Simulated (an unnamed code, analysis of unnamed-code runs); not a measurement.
# The substitutional impurity N_C in C (Fd-3m) at charge 0, part 2 of 2

Aim: the structure, spin and electronic states of N_C in C (Fd-3m) with charge 0. The model is a cell of 128 host atoms with 1 C taken out and 1 N put in.

unnamed code; plane-wave PAW DFT, LDA; relaxation and single points of a defect supercell.

So far: Starting point; Relaxing the atoms, LDA.

### 3. Single point

Level of this step: plane-wave PAW DFT, LDA; single point of a neutral defect supercell on the structure relaxed with LDA (unnamed code).

Defect states can disperse in a cell of this size, so the energy is taken again at a 2×2×2 shifted mesh, on the relaxed structure. This run also reports how far each state near the gap is spread, and the spin density at the nuclei.

The sampling is now a 2×2×2 shifted mesh.

The input, q0_M1.point/input.yaml:

```yaml
crystal:
  checkpoint: "../q0_M1.relax_smeared.run"
  host: checkpoint
basis:
  ecutwfc: 420
  xc_grid: 2
hamiltonian:
  xc: lda
kpoints:
  mp_grid: { grid: [2, 2, 2], shift: [0.5, 0.5, 0.5] }
magnetization:
  spin_polarized: true
  initial_magnetization: 1
  spin_locking: { lock_magnetization: hard }
scf:
  occupations: { method: fermi_dirac, width: 0.01 }
  max_iter: 100
output:
  forces: true
  eigenvalues: true
  charged_corrections:
    epsilon: 5.87
    static_epsilon: 5.87
    defect_position: [0.5, 0.5, 0.5]
  eigenstates: { localisation: true }
  populations: true
  efg: {}
  band_densities: [{ bands: [v1, v1] }, { bands: [c1, c1] }]
  write_density: true
  write_potential: true
  volumetric_format: npy
checkpoint:
  write: "../q0_M1.point.run"
  compress: false
  write_wavefunctions: false
  write_every: 100000
```

Command:

```bash
dft run input.yaml --threads 4 --pin off --max-ram 7536MiB --backend cpu --events-out ev --progress --plain --runs-dir out
```

Numbers of over 12 decimals in the logs are rounded to 6 here.

The program printed:

```text
[...]
Warning: the atoms were moved onto the symmetric positions of the space group found under crystal.symmetry.tolerance 1.0e-5 (fractional; [...]
Warning: at least one further symmetry operation maps every atom of the structure, as the run holds it, onto an atom to within 2.01e-5 (fractional), and is not used: no operation is sought that the atoms, as the run holds them, miss by more than 2.00e-5, [...]
Warning: 2 further operations each map every atom onto an atom to within the bar at which the run's group was sought, crystal.symmetry.tolerance = 1.0e-5 (fractional) or twice it, and were not used: together with those that the run uses (2 unitary) they do [...]
Warning: crystal.symmetry: narrowed to the stabiliser of the k-point mesh — unitary ops 2 → 1; [...]
crystal.checkpoint: the structure is that of <dir>, a `relax` run, at its step 8: its result, under lda at a charge of 0 e; 128 atoms read, 1 with a starting moment; this run starts in the magnetic order that was found there; [...]
[...]
Crystal: 128 atoms, lattice volume = 704.827 Å³
Basis set: ecut = 420 eV, 13803 PW (Γ), exchange–correlation on 144×144×144 points (8 copies of the dense FFT grid, shifted against one another)
Bands: 385, of which v1, the nominal top of the filled ones, is band 257 counted from 1 (256 counted from 0)
Symmetry: 1 space group operations
k-points: 4 of 8 (time reversal used)
[...]
Starting moments: Σ|m| = 1 μB on 1 of 128 sites
[...]
SCF iter   1: F=—  HF=-31273.639720 eV  |F-HF|=—  |Δ(HF+E_count)|=         —  Δρ=7.54e-2 (↑7.50e-2 ↓7.54e-2)  dr2=1.17e2  dr2_m=2.16e-1  M=1.000 μB ∫|m|=1.055 μB  β_m=0.30  ethr=3.10e-3  ⟨swp⟩=6.0  Hψ=13124  notcnv=0  defer=255
[...]
SCF iter  10: F=-31230.225849 eV  HF=-31230.225849 eV  |F-HF|=5.46e-10  |Δ(HF+E_count)|=   1.12e-9  Δρ=3.21e-7 (↑2.61e-7 ↓3.21e-7)  dr2=1.18e-9  dr2_m=2.02e-10  M=1.000 μB ∫|m|=1.084 μB  ethr=2.79e-12  ⟨swp⟩=6.0  Hψ=12448  notcnv=0
SCF 1 converged in 10 iterations: F = -31230.225849 eV  dr2 = 1.18e-9
[...]
SCF converged after 10 iterations
Stability checked in part: among states of this total moment the steps that led to this state did not find it unstable. No probe was made; neither looks for a lower state of another moment (fixed_total_moment; see scf.lower_state_search)
Magnetization: 1.0000 μB (257.0000 up, 256.0000 down)
Absolute magnetization: 1.0850 μB (∫|ρ↑−ρ↓|, with the PAW one-centre terms)
[...]
Per-site moments (μB) at R_I (Å): [(6.224875183360335e-5, 0.630672), (0.000345302, 0.630672), (2.718300055850359e-5, 0.630070), [... 125 left out ...]
Free energy (F): -31230.225849 eV
[...]
Internal energy: -31230.225849 eV  (E = F + TS)
E sigma→0 (E₀):  -31230.225849 eV
Fermi energy:    16.706021 (↑ 17.236247, ↓ 15.201864) eV
[...]
--- Forces (eV/Å), atoms counted from 1 ---
  atom   1  C     -0.00763624     0.00565248    -0.00768283
  atom   2  C      0.00130362     0.01335292     0.00119103
  [... 50 atoms left out ...]
  atom  53  C      0.02811460     0.01569332    -0.00673988
  atom  54  C     -0.05069523     0.05250742    -0.07683297
  atom  55  C     -0.01836861    -0.02937419    -0.00651643
  [... 22 atoms left out ...]
  atom  78  C     -0.03718248     0.03801336    -0.03919258
  [... 4 atoms left out ...]
  atom  83  C     -0.00779452     0.01533403     0.02806746
  atom  84  C     -0.07530505     0.05266985    -0.04972161
  atom  85  N      0.10462070    -0.10306151     0.10377574
  atom  86  C     -0.05071643     0.07589913    -0.04958041
  atom  87  C     -0.01730923     0.00525902     0.02741343
  [... 29 atoms left out ...]
  atom 117  C      0.02796036     0.00472151    -0.01602579
  [... 11 atoms left out ...]
  max |Σ_I F_I| component: 3.57e-6 eV/Å
--- PAW observables at the nuclei: V_zz in 10²¹ V/m², potentials from the cell's mean, atoms counted from 1 ---
  [... 104 lines on atoms farther from the defect left out ...]
  atom  53  C  V_zz =    +0.382229   η = 0.4496   by run symmetry: allowed
            electrostatic potential = -419.691001 V   contact ρ = 849.711717 e/Å³   contact ρ_s (e/Å³): all electrons +0.012339, valence +0.013002
  atom  54  C  V_zz =    +2.318033   η = 0.0910   by run symmetry: allowed
[...]
atom  55  C  V_zz =    +0.377231   η = 0.4448   by run symmetry: allowed
[...]
atom  78  C  V_zz =    -1.452111   η = 0.0029   by run symmetry: allowed
[...]
atom  83  C  V_zz =    +0.381976   η = 0.4504   by run symmetry: allowed
[...]
atom  84  C  V_zz =    +2.318378   η = 0.0907   by run symmetry: allowed
[...]
atom  85  N  V_zz =   -10.357907   η = 0.0007   by run symmetry: allowed
[...]
atom  86  C  V_zz =    +2.321808   η = 0.0892   by run symmetry: allowed
[...]
atom  87  C  V_zz =    +0.377853   η = 0.4658   by run symmetry: allowed
[...]
atom 117  C  V_zz =    +0.377756   η = 0.4666   by run symmetry: allowed
[...]
--- Band table (eV; the first three rows and the last of 8) ---
[...]
[... further k-points left out ...]
--- Löwdin populations: 128 sites ---
  site symbol       q [e]    m [muB]
     0      C      3.9872     0.0002
     1      C      3.9872     0.0007
  [... 50 atoms left out ...]
    52      C      3.9886     0.0021
    53      C      3.9006    -0.0034
    54      C      3.9886     0.0021
  [... 22 atoms left out ...]
    77      C      4.0672     0.5606
  [... 4 atoms left out ...]
    82      C      3.9886     0.0021
    83      C      3.9006    -0.0034
    84      N      5.0793     0.2115
    85      C      3.9006    -0.0034
    86      C      3.9886     0.0021
  [... 29 atoms left out ...]
   116      C      3.9886     0.0021
  [... 11 atoms left out ...]
  spilling = 0.003334 (of n_electrons = 513.000000)
--- Band densities, each state counted as filled ---
  window                                       electrons  max residual (eV)  cut levels
  bands: [v1, v1]                    1.000000 + 1.000000             4.2e-4           0
  bands: [c1, c1]                    1.000000 + 1.000000             2.3e-4           0
```

Run time: 3.6 min. Hardware: 4 threads of Arm Neoverse V2, shared host; peak memory 5.4 GiB.

Under LDA at a 2×2×2 shifted mesh the largest force component on this structure is 0.10 eV/Å, so it isn't at rest in these settings.

States next to the filling edge at the first k-point, on the run's own zero (eigenstates.tsv). The participation number counts the atoms that a state is spread over, of 128; bands count from 0.

```csv
spin,band,energy (eV),occupation,participation,largest share on,share
down,250,12.136,1.00,93.0,N85,0.03
down,251,12.320,1.00,123.7,C4,0.01
down,252,12.462,1.00,73.7,N85,0.07
down,253,12.834,1.00,125.8,N85,0.01
down,254,13.362,1.00,125.6,C71,0.01
down,255,13.475,1.00,102.4,N85,0.05
down,256,16.929,0.00,6.5,C78,0.35
down,257,18.143,0.00,96.6,N85,0.03
down,258,18.221,0.00,121.4,C86,0.02
down,259,18.256,0.00,116.4,C54,0.02
down,260,18.337,0.00,112.0,C61,0.01
up,251,12.312,1.00,123.5,C4,0.01
up,252,12.400,1.00,100.8,N85,0.05
up,253,12.821,1.00,125.8,C103,0.01
up,254,13.354,1.00,125.4,C71,0.01
up,255,13.438,1.00,115.7,N85,0.03
up,256,16.205,1.00,5.1,C78,0.39
up,257,18.116,0.00,90.5,N85,0.04
up,258,18.215,0.00,121.5,C86,0.02
up,259,18.247,0.00,116.3,C54,0.02
up,260,18.329,0.00,112.0,C61,0.01
up,261,18.359,0.00,120.9,C24,0.01
```

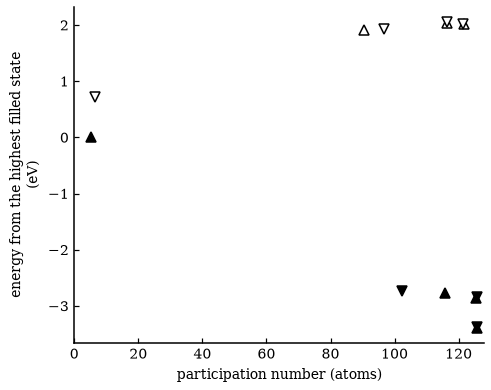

States next to the filling edge at the first k-point: energy against spread. Filled marks are occupied, open marks empty; triangles up and down are the spins.

Under LDA at the first k-point of a 2×2×2 shifted mesh, the highest filled state is spin up, spread over 5 of 128 atoms, and the lowest empty one, 0.72 eV above it, is spin down, spread over 6 of 128 atoms.

Löwdin populations of the atoms near the centre, and their excess over far atoms of the same element, which can also hold differences between inequivalent host sites (the log counts sites from 0):

```csv
atom,distance from the centre (Å),electrons,excess
N85,0.21,5.079,-
C54,1.52,3.901,-0.087
C86,1.52,3.901,-0.087
C84,1.53,3.901,-0.087
C78,1.77,4.067,0.080
C55,2.47,3.989,0.001
C87,2.47,3.989,0.001
C53,2.48,3.989,0.001
```

The largest moments in the atoms' spheres: C78 0.26, N85 0.14, C70 0.01, C102 0.01, C72 0.01, C79 -0.01 μB.

Isotropic hyperfine couplings from the contact spin densities (Fermi contact term with core polarisation, no dipolar part), the largest:

```csv
atom,isotope,distance from the centre (Å),contact spin density (e/Å³),A (MHz)
C78,13C,1.77,0.816,135.9
N85,14N,0.21,1.72,82.2
C102,13C,3.88,0.183,30.5
C72,13C,3.88,0.183,30.5
C70,13C,3.88,0.179,29.8
C77,13C,2.53,-0.0840,-14.0
C79,13C,2.52,-0.0820,-13.7
C109,13C,2.53,-0.0820,-13.7
C5,13C,4.98,0.0748,12.5
C65,13C,4.99,0.0747,12.5
```

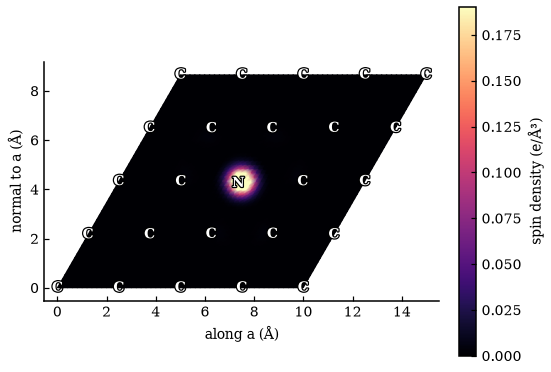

Spin density in the ac plane at fractional y = 0.500, through the centre, with atoms of C and N within 0.45 Å of it.

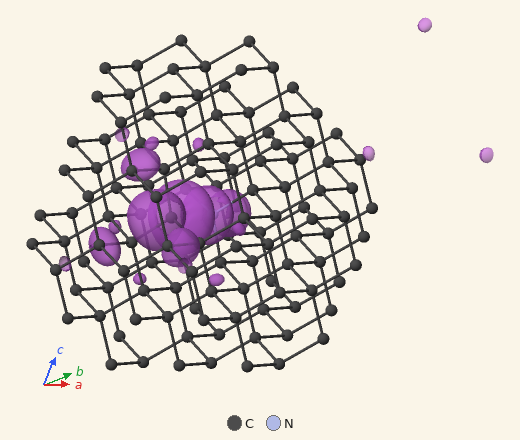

Surface of spin density = 0.013 e/Å³, which holds about 70 % of the integral of its size. Atoms within 5.5 Å of the centre are drawn.

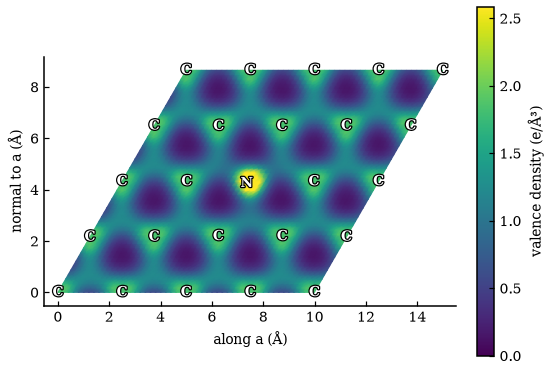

Valence density in the ac plane at fractional y = 0.500, through the centre, with atoms of C and N within 0.45 Å of it. It is the smooth field of the valence electrons, not physical close to the nuclei.

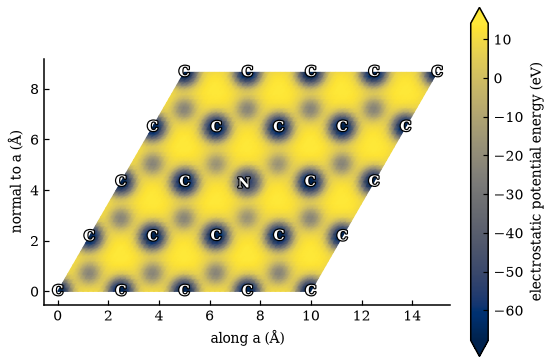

Electrostatic potential energy in the ac plane at fractional y = 0.500, through the centre, with atoms of C and N within 0.45 Å of it. With pseudopotentials it is smooth inside the atoms' cores, unlike the true potential.

From the caveats of place-levels on the LDA run of this state at a 2×2×2 shifted mesh, each cut to its opening words:

- charge 0 (1 μB): it set out from the moments of a save, which an earlier run chose

### 4. Summary of results

```yaml
charge: 0
total_moment: 1.00 μB, locked in the input
energy_gained_in_the_first_finished_relaxation_of_this_state_as_set_up: 8.09 eV, from the randomly displaced start
largest_displacement_from_the_ideal_sites: 0.24 Å
neighbours_of_n85: C 1.46, C 1.46, C 1.46, C 1.98, C 2.35, C 2.35, C 2.35 Å
move_of_n85_off_its_site: 0.21 Å
highest_filled_state_at_the_first_k_point: spin up, spread over 5 of 128 atoms
lowest_empty_state_at_the_first_k_point: 0.72 eV above it, spin down, spread over 6 of 128 atoms
largest_contact_hyperfine_coupling: 136 MHz (13C, C78)
```

What this shows: At charge 0 the cell relaxes by 8.09 eV from its start (a figure that depends in part on that start) in its first finished relaxation; after the last one (LDA) atoms stand up to 0.24 Å from the ideal sites; at the first k-point the highest filled state is spread over 5 of 128 atoms and the lowest empty one lies 0.72 eV above it. place-levels (LDA) holds charge 0 at 1 μB, and puts (+1/0) at 2.97 eV above the valence top, with a gap of 4.17 eV. The energy fell by 8.089 eV from the randomly displaced start; against the sites as typed, C78 ends farthest off, by 0.24 Å, once the mean shift is taken out. What this leaves open: LDA makes the gap too small and tends to spread out bound carriers; force components of up to 0.10 eV/Å remain in a run at the final settings.

[Logs are printed without paths, hosts, clocks, repeated set-up lines and the standing remarks that a program may print on its own settings, such as how far it seeks lower states.]

[Hosts, paths, dates, database ids (printed as entryN), source tags and the programs' standing remarks are cut or masked in the printed files.]

[A defect's name tells the site on which it was built; relaxed atoms can leave that site.]

[For some hosts the program warned that the k-mesh of the response run may be too coarse for force constants and the static dielectric constant; such warnings are not shown here.]
